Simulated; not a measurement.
# Vibrational modes of NbTe₂

NbTe₂ in the trigonal space group P3̄m1; a = 3.626 Å and c = 6.555 Å. Drawn are three of the zone-centre modes. The arrows give direction and relative size of each atom's displacement. Modes computed with LDA by linear response (a plane-wave cutoff of 1120 eV and 9 × 9 × 4 k-points).

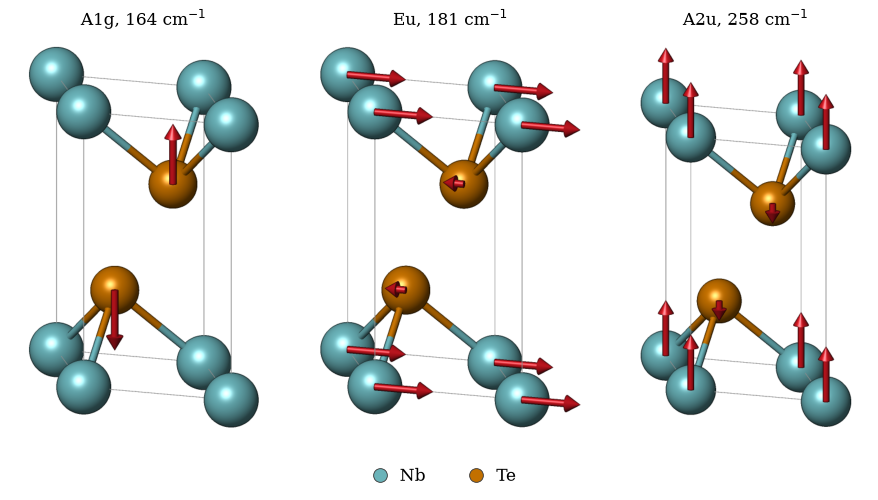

The A1g mode at 164 cm⁻¹: only Te atoms move. The Eu mode at 181 cm⁻¹ is twofold, so the motion can also point elsewhere; in it Nb has 73 % of the kinetic energy. The A2u mode at 258 cm⁻¹: Nb has 73 % of the kinetic energy.

The run says nothing on whether this crystal structure is the stable one.

Run time: 100 s on 4 threads of Arm Neoverse V1, shared host (DFPT phonons, LDA, NbTe2, 3 atoms, k-mesh 9×9×4, cutoff 1120 eV).
